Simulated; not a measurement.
# Which axis? Three views of CsCuS₄

CsCuS₄, orthorhombic, space group P2₁2₁2₁ (No. 19), a = 5.289 Å, b = 9.153 Å and c = 14.038 Å. The picture shows the structure after relaxing cell and atoms with PBE.

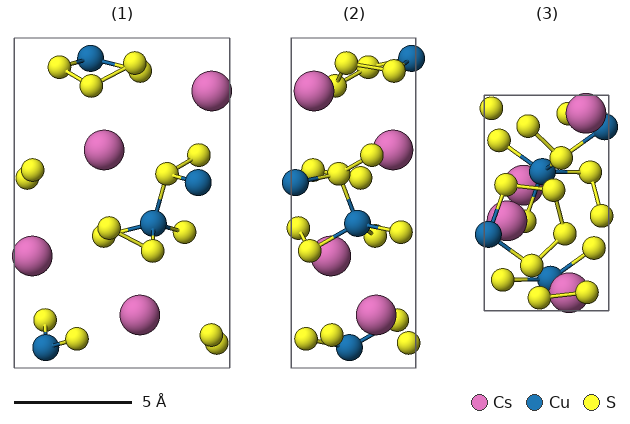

**Panel (1) looks down which axis?** Down a: its outline is spanned by b and c (9.15 by 14.04 Å), which the scale bar confirms.

**Panel (2) looks down which axis?** Down b: its outline is spanned by a and c (5.29 by 14.04 Å), which the scale bar confirms.

**Panel (3) looks down which axis?** Down c: its outline is spanned by a and b (5.29 by 9.15 Å), which the scale bar confirms.

The run says nothing on whether this crystal structure is the stable one.

Cost of the run (cell relaxation, PBE, CsCuS4, 24 atoms, k-mesh 5×3×2, cutoff 420 eV): 3.2 min of wall time on 4 threads of Arm Neoverse V2, shared host.
